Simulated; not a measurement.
**Geometry relaxation of CH₆FGeNSi (part 1 of 2)**

The run: geometry relaxation of CH₆FGeNSi, SMILES N[Si]1(F)[CH2][GeH2]1. Method and program: RKS PBE-D4/def2-SVP.

The geometry: force-field start. Figures and captions count atoms from 1; the log counts them from 0 in places.

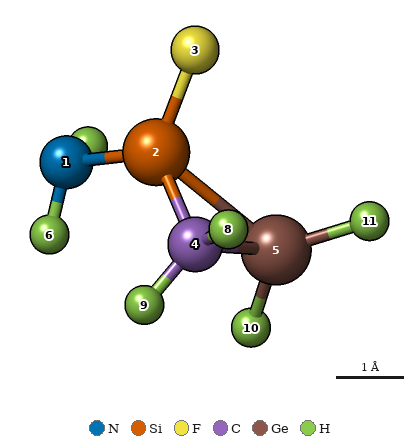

Figure 1. The starting structure (ball-and-stick view, seen at a tilt; atoms are numbered from 1 in the order of the input). Sticks mark near contacts.

## Input
```yaml
crystal:
  periodic: [false, false, false]
  atoms:
    - {symbol: N, position_ang: [0.727400, 1.763200, 0.847900]}
    - {symbol: Si, position_ang: [0.723700, 0.022200, 0.695600]}
    - {symbol: F, position_ang: [2.165000, -0.762000, 0.924800]}
    - {symbol: C, position_ang: [-0.770700, -0.870800, 0.495300]}
    - {symbol: Ge, position_ang: [-0.270100, -0.677800, -1.353000]}
    - {symbol: H, position_ang: [-0.309200, 2.115900, 0.662900]}
    - {symbol: H, position_ang: [1.272400, 2.188000, 0.048300]}
    - {symbol: H, position_ang: [-0.766700, -1.914000, 0.848900]}
    - {symbol: H, position_ang: [-1.740100, -0.266200, 0.794000]}
    - {symbol: H, position_ang: [-1.153900, 0.371300, -2.045100]}
    - {symbol: H, position_ang: [0.187500, -2.026800, -1.898800]}
basis:
  gaussian: {orbitals: def2-SVP}
hamiltonian: {xc: pbe, dispersion: d4}
relax: {f_tol: 0.03, max_steps: 200}
```

Machine: 4 threads of Arm Neoverse V1, 23 GiB of memory available, shared host.

Command:
```bash
dft run in.yaml --threads 4 --pin off --events-out ev --progress --plain --max-ram 10444MiB
```

## What the program printed
```
Functional definition: PBE
  name "PBE"
  cite "Perdew, Burke & Ernzerhof, Phys. Rev. Lett. 77, 3865 (1996) doi:10.1103/PhysRevLett.77.3865"
  parent pbe
  parameter kappa = 0.804
  parameter beta = 0.06672455060314922
  exchange = pbe_x(kappa = kappa, mu = beta*pi^2/3)
  correlation = pbe_c(beta = beta)
1373 factors; their error is unknown
mean field evaluation 1: about -69690.4696 eV, gradient 8.4e1 eV
mean field evaluation 2: about -69650.4464 eV, gradient 1.4e2 eV
mean field evaluation 4: about -69704.7715 eV, gradient 1.6e1 eV
mean field evaluation 8: about -69705.4207 eV, gradient 1.1e-1 eV
mean field evaluation 16: about -69705.3251 eV, gradient 2.0e-3 eV
mean field -69705.32508991 eV, -2561.6234490880 hartree, gradient 3.2e-5 eV, S^2 0.000000; 0 other end points of the search recorded, 0 dependent functions left out
the calculation of the forces begins
reference -69705.32512752 eV, -2561.6234504702 hartree; 37, 37 occupied and 85, 85 virtual orbitals, 1373 factors
relax step   1: F+E_penalty+E_count = -69705.59024601 eV  Δ(F+E_penalty+E_count) = +0.000e0 eV  max|allowed force component| = 4.142e0 eV/Å  Δτ_max = 0.0000 Å  (29 SCF iters, accepted)
these checks for a lower state are left out or cut short: starts, cluster_reference, orbital_swaps, neighbouring_geometries, increment
1373 factors; their error is unknown
mean field -69706.23693675 eV, -2561.6569588413 hartree, gradient 9.8e-6 eV, S^2 0.000000; 0 other end points of the search recorded, 0 dependent functions left out
[... from here on the field's lines of each further geometry are left out, up to the last ...]
relax step   2: F+E_penalty+E_count = -69706.49834142 eV  Δ(F+E_penalty+E_count) = -9.081e-1 eV  max|allowed force component| = 1.770e0 eV/Å  Δτ_max = 0.1944 Å  (36 SCF iters, accepted)
relax step   3: F+E_penalty+E_count = -69706.72208961 eV  Δ(F+E_penalty+E_count) = -2.237e-1 eV  max|allowed force component| = 8.554e-1 eV/Å  Δτ_max = 0.1941 Å  (28 SCF iters, accepted)
relax step   4: F+E_penalty+E_count = -69706.78202856 eV  Δ(F+E_penalty+E_count) = -5.994e-2 eV  max|allowed force component| = 4.342e-1 eV/Å  Δτ_max = 0.1160 Å  (30 SCF iters, accepted)
relax step   5: F+E_penalty+E_count = -69706.80528114 eV  Δ(F+E_penalty+E_count) = -2.325e-2 eV  max|allowed force component| = 1.924e-1 eV/Å  Δτ_max = 0.1026 Å  (30 SCF iters, accepted)
relax step   6: F+E_penalty+E_count = -69706.81746849 eV  Δ(F+E_penalty+E_count) = -1.219e-2 eV  max|allowed force component| = 3.883e-1 eV/Å  Δτ_max = 0.0918 Å  (29 SCF iters, accepted)
relax step   7: F+E_penalty+E_count = -69706.82543203 eV  Δ(F+E_penalty+E_count) = -7.964e-3 eV  max|allowed force component| = 1.452e-1 eV/Å  Δτ_max = 0.0761 Å  (29 SCF iters, accepted)
relax step   8: F+E_penalty+E_count = -69706.82684935 eV  Δ(F+E_penalty+E_count) = -1.417e-3 eV  max|allowed force component| = 1.541e-1 eV/Å  Δτ_max = 0.0517 Å  (29 SCF iters, accepted)
relax step   9: F+E_penalty+E_count = -69706.82863262 eV  Δ(F+E_penalty+E_count) = -1.783e-3 eV  max|allowed force component| = 3.421e-2 eV/Å  Δτ_max = 0.0470 Å  (29 SCF iters, accepted)
relax step  10: F+E_penalty+E_count = -69706.82901103 eV  Δ(F+E_penalty+E_count) = -3.784e-4 eV  max|allowed force component| = 9.697e-2 eV/Å  Δτ_max = 0.0361 Å  (29 SCF iters, accepted)
relax step  11: F+E_penalty+E_count = -69706.82932587 eV  Δ(F+E_penalty+E_count) = -3.148e-4 eV  max|allowed force component| = 7.703e-2 eV/Å  Δτ_max = 0.0105 Å  (30 SCF iters, accepted)
relax step  12: F+E_penalty+E_count = -69706.82977550 eV  Δ(F+E_penalty+E_count) = -4.496e-4 eV  max|allowed force component| = 4.974e-2 eV/Å  Δτ_max = 0.0379 Å  (30 SCF iters, accepted)
relax step  13: F+E_penalty+E_count = -69706.82987847 eV  Δ(F+E_penalty+E_count) = -1.030e-4 eV  max|allowed force component| = 3.483e-2 eV/Å  Δτ_max = 0.0285 Å  (29 SCF iters, accepted)
relax step  14: F+E_penalty+E_count = -69706.83000973 eV  Δ(F+E_penalty+E_count) = -1.313e-4 eV  max|allowed force component| = 4.127e-2 eV/Å  Δτ_max = 0.0129 Å  (31 SCF iters, accepted)
relax step  15: F+E_penalty+E_count = -69706.83012008 eV  Δ(F+E_penalty+E_count) = -1.104e-4 eV  max|allowed force component| = 4.056e-2 eV/Å  Δτ_max = 0.0098 Å  (30 SCF iters, accepted)
relax step  16: F+E_penalty+E_count = -69706.83028539 eV  Δ(F+E_penalty+E_count) = -1.653e-4 eV  max|allowed force component| = 2.179e-2 eV/Å  Δτ_max = 0.0157 Å  (29 SCF iters, accepted)
relax step  17: F+E_penalty+E_count = -69706.82939507 eV  Δ(F+E_penalty+E_count) = +8.903e-4 eV  max|allowed force component| = 3.765e-1 eV/Å  Δτ_max = 0.1059 Å  (30 SCF iters, rejected (line search))
relax step  18: F+E_penalty+E_count = -69706.83063720 eV  Δ(F+E_penalty+E_count) = -3.518e-4 eV  max|allowed force component| = 3.675e-2 eV/Å  Δτ_max = 0.0255 Å  (29 SCF iters, accepted)
relax step  19: F+E_penalty+E_count = -69706.83133268 eV  Δ(F+E_penalty+E_count) = -6.955e-4 eV  max|allowed force component| = 1.545e-1 eV/Å  Δτ_max = 0.0588 Å  (30 SCF iters, accepted)
relax step  20: F+E_penalty+E_count = -69706.83119014 eV  Δ(F+E_penalty+E_count) = +1.425e-4 eV  max|allowed force component| = 3.232e-1 eV/Å  Δτ_max = 0.0448 Å  (30 SCF iters, rejected (line search))
relax step  21: F+E_penalty+E_count = -69706.83222938 eV  Δ(F+E_penalty+E_count) = -8.967e-4 eV  max|allowed force component| = 1.531e-1 eV/Å  Δτ_max = 0.0224 Å  (30 SCF iters, accepted)
relax step  22: F+E_penalty+E_count = -69706.83380635 eV  Δ(F+E_penalty+E_count) = -1.577e-3 eV  max|allowed force component| = 3.279e-1 eV/Å  Δτ_max = 0.0724 Å  (30 SCF iters, accepted)
relax step  23: F+E_penalty+E_count = -69706.83708132 eV  Δ(F+E_penalty+E_count) = -3.275e-3 eV  max|allowed force component| = 3.791e-1 eV/Å  Δτ_max = 0.0871 Å  (30 SCF iters, accepted)
relax step  24: F+E_penalty+E_count = -69706.83879416 eV  Δ(F+E_penalty+E_count) = -1.713e-3 eV  max|allowed force component| = 2.473e-1 eV/Å  Δτ_max = 0.1688 Å  (28 SCF iters, accepted)
relax step  25: F+E_penalty+E_count = -69706.83645385 eV  Δ(F+E_penalty+E_count) = +2.340e-3 eV  max|allowed force component| = 3.659e-1 eV/Å  Δτ_max = 0.1747 Å  (28 SCF iters, rejected (line search))
relax step  26: F+E_penalty+E_count = -69706.83374134 eV  Δ(F+E_penalty+E_count) = +5.053e-3 eV  max|allowed force component| = 5.867e-1 eV/Å  Δτ_max = 0.0674 Å  (29 SCF iters, rejected (line search))
relax step  27: F+E_penalty+E_count = -69706.85021926 eV  Δ(F+E_penalty+E_count) = -1.143e-2 eV  max|allowed force component| = 4.578e-2 eV/Å  Δτ_max = 0.0322 Å  (29 SCF iters, accepted)
relax step  28: F+E_penalty+E_count = -69706.84799559 eV  Δ(F+E_penalty+E_count) = +2.224e-3 eV  max|allowed force component| = 8.727e-2 eV/Å  Δτ_max = 0.1000 Å  (28 SCF iters, rejected (line search))
relax step  29: F+E_penalty+E_count = -69706.85168255 eV  Δ(F+E_penalty+E_count) = -1.463e-3 eV  max|allowed force component| = 1.476e-1 eV/Å  Δτ_max = 0.0498 Å  (29 SCF iters, accepted)
relax step  30: F+E_penalty+E_count = -69706.85178790 eV  Δ(F+E_penalty+E_count) = -1.053e-4 eV  max|allowed force component| = 6.870e-2 eV/Å  Δτ_max = 0.0500 Å  (30 SCF iters, accepted)
the calculation of the forces begins
reference -69706.59529399 eV, -2561.6701282269 hartree; 37, 37 occupied and 85, 85 virtual orbitals, 1373 factors
relax step  31: F+E_penalty+E_count = -69706.85235824 eV  Δ(F+E_penalty+E_count) = -5.703e-4 eV  max|allowed force component| = 1.226e-2 eV/Å  Δτ_max = 0.0150 Å  (29 SCF iters, accepted)
```

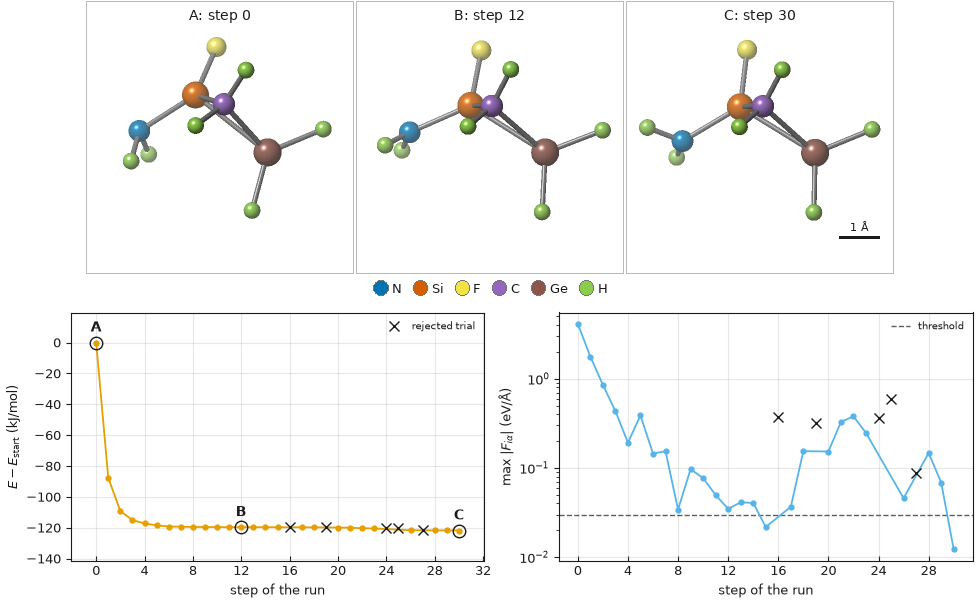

Figure 2. Frames of the relaxation (ball-and-stick view, seen at a tilt) above the curves, on which the letters mark them (the first geometry is step 0 here and step 1 in the log).

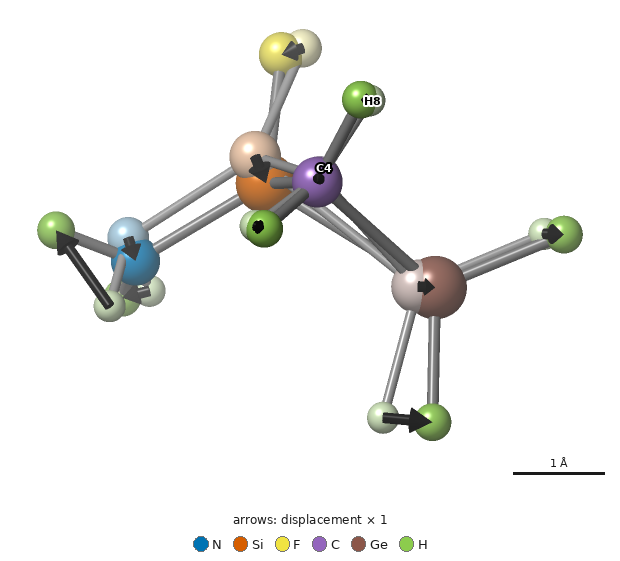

Figure 3. Start (faint) and end (solid) with the displacements as black arrows, at true length (ball-and-stick view, seen at a tilt). The two geometries are laid on each other by the best rigid fit. The largest move after the best rigid fit is that of H6, 1.09 Å. By element the largest moves are H 1.09 Å, Si 0.34 Å, N 0.27 Å, F 0.26 Å, Ge 0.19 Å, C 0.09 Å. Distances before and after: C4–Ge5 1.925 → 2.084 Å, Si2–C4 1.752 → 1.859 Å, N1–H6 1.110 → 1.025 Å, Si2–Ge5 2.382 → 2.301 Å. Among the angles that change: H10–Ge5–H11 128.0° → 112.7°, Si2–N1–H6 107.5° → 119.0°, Si2–N1–H7 109.6° → 119.8°. The energy falls by 121.8 kJ/mol in 30 geometry steps. The largest force component goes from 4.1 to 0.012 eV/Å. The line search rejected the trial steps at points 16, 19, 24, 25, 27 (counted from 0) and went back. (Atoms are counted from 1 in the order of the input.)

```
1373 factors; their error is unknown
mean field -69706.59525483 eV, -2561.6701267877 hartree, gradient 2.5e-5 eV, S^2 0.000000; 1 other end points of the search recorded, 0 dependent functions left out
the calculation of the forces begins
reference -69706.59529399 eV, -2561.6701282269 hartree; 37, 37 occupied and 85, 85 virtual orbitals, 1373 factors
Total energy: -69706.85239740 eV, -2561.6795766029 hartree
Atom 0 at     0.583986     1.832921     0.634912 Å, force    -0.000672    -0.002607     0.001550 eV/Å
Atom 1 at     0.714325     0.135798     0.381831 Å, force    -0.001854     0.003033    -0.010484 eV/Å
Atom 2 at     2.031282    -0.579402     1.067331 Å, force     0.001089    -0.003873     0.002693 eV/Å
Atom 3 at    -0.863559    -0.842087     0.487793 Å, force     0.008552    -0.005792     0.002437 eV/Å
Atom 4 at    -0.227985    -0.802189    -1.496094 Å, force    -0.010191     0.002635     0.004218 eV/Å
Atom 5 at     0.304788     2.177341     1.558548 Å, force    -0.000682     0.012256     0.003814 eV/Å
Atom 6 at     1.257690     2.465440     0.196249 Å, force    -0.000620    -0.005709     0.001497 eV/Å
Atom 7 at    -0.819598    -1.858777     0.920801 Å, force     0.000534    -0.002695    -0.001185 eV/Å
Atom 8 at    -1.818823    -0.334490     0.714231 Å, force    -0.000725     0.003379    -0.002868 eV/Å
Atom 9 at    -1.189265    -0.028767    -2.428857 Å, force     0.002904    -0.001227    -0.002283 eV/Å
Atom 10 at     0.092459    -2.222790    -2.015946 Å, force     0.001664     0.000602     0.000613 eV/Å
Dipole moment:    -0.102481     0.391058     0.122466 e Å
```

## Trajectory as extended XYZ (Å, eV, eV/Å), 19 of the 31 frames kept, from step=1 to step=31
```
11
Properties=species:S:1:pos:R:3:forces:R:3 step=1 energy=-69705.59025
N     0.7274    1.7632    0.8479   -1.8071   1.1768  -0.7024
Si    0.7237    0.0222    0.6956    2.5717   1.1348  -2.5099
F     2.1650   -0.7620    0.9248   -0.5983   0.4462   0.7662
C    -0.7707   -0.8708    0.4953   -4.1421  -0.3287   2.6355
Ge   -0.2701   -0.6778   -1.3530    1.6930   0.8158  -1.1061
H    -0.3092    2.1159    0.6629    2.3743  -0.7918   0.6508
H     1.2724    2.1880    0.0483   -0.4175  -0.4841   0.9285
H    -0.7667   -1.9140    0.8489   -0.3735  -0.1138   0.1894
H    -1.7401   -0.2662    0.7940    1.3777  -1.2981  -0.2039
H    -1.1539    0.3713   -2.0451   -0.2739  -0.3097  -0.2626
H     0.1875   -2.0268   -1.8988   -0.4042  -0.2475  -0.3856
11
Properties=species:S:1:pos:R:3:forces:R:3 step=3 energy=-69706.72209
N     0.7504    1.7878    0.9138    0.0354  -0.2662  -0.6528
Si    0.7875    0.0890    0.4602    0.8554  -0.1622   0.6205
F     2.1483   -0.6658    1.0701   -0.7273   0.5250  -0.3386
C    -0.7970   -0.8536    0.5409   -0.2474   0.0428   0.1678
Ge   -0.2111   -0.7264   -1.4416    0.0011  -0.1201  -0.2704
H    -0.2148    2.1418    0.8170    0.0871  -0.0068   0.2030
H     1.3025    2.3194    0.2175    0.0037   0.0672   0.3372
H    -0.7954   -1.8853    0.9375    0.0471  -0.0234  -0.0045
H    -1.7235   -0.3179    0.8264   -0.0204  -0.0568  -0.0211
H    -1.1867    0.1761   -2.2411    0.0174  -0.0531  -0.0427
H     0.0049   -2.1221   -2.0798   -0.0520   0.0536   0.0017
11
Properties=species:S:1:pos:R:3:forces:R:3 step=4 energy=-69706.78203
N     0.7552    1.7758    0.9093   -0.0895  -0.0162  -0.3901
Si    0.7726    0.0990    0.4468    0.4342  -0.1293   0.2960
F     2.1492   -0.5935    1.0392   -0.3184   0.1186  -0.1491
C    -0.8109   -0.8548    0.5395   -0.1153   0.0680   0.0423
Ge   -0.2226   -0.7486   -1.4529    0.0401  -0.0639  -0.1525
H    -0.1917    2.1738    0.8375    0.0767   0.0447   0.1334
H     1.3708    2.3435    0.3081   -0.0169   0.0559   0.2064
H    -0.7807   -1.8863    0.9353    0.0347  -0.0307   0.0088
H    -1.7565   -0.3488    0.8120   -0.0083  -0.0124   0.0306
H    -1.1917    0.1343   -2.2795   -0.0195  -0.0214  -0.0142
H    -0.0286   -2.1513   -2.0744   -0.0177  -0.0132  -0.0117
11
Properties=species:S:1:pos:R:3:forces:R:3 step=6 energy=-69706.81747
N     0.7277    1.7599    0.8656    0.2254   0.3883  -0.2126
Si    0.7804    0.0974    0.4089   -0.2420   0.1966  -0.0663
F     2.1571   -0.5722    0.9762    0.1454  -0.1028   0.0696
C    -0.8151   -0.8316    0.5236    0.0257  -0.0673  -0.0289
Ge   -0.2256   -0.7855   -1.4879    0.0272  -0.0561   0.0293
H    -0.1914    2.2140    0.9222    0.1056  -0.1069   0.0287
H     1.4226    2.4190    0.4748   -0.2655  -0.2898   0.1726
H    -0.7582   -1.8606    0.9318   -0.0270   0.0366  -0.0464
H    -1.7589   -0.3324    0.8127   -0.0010   0.0021   0.0243
H    -1.1878    0.0602   -2.3643   -0.0063  -0.0025   0.0404
H    -0.0855   -2.2253   -2.0428    0.0124   0.0018  -0.0107
```

The run behind this (11 atoms in its input) took 54 s (wall time) on 4 threads of Arm Neoverse V1. The machine was shared, so the time is rough. The program was a development build.
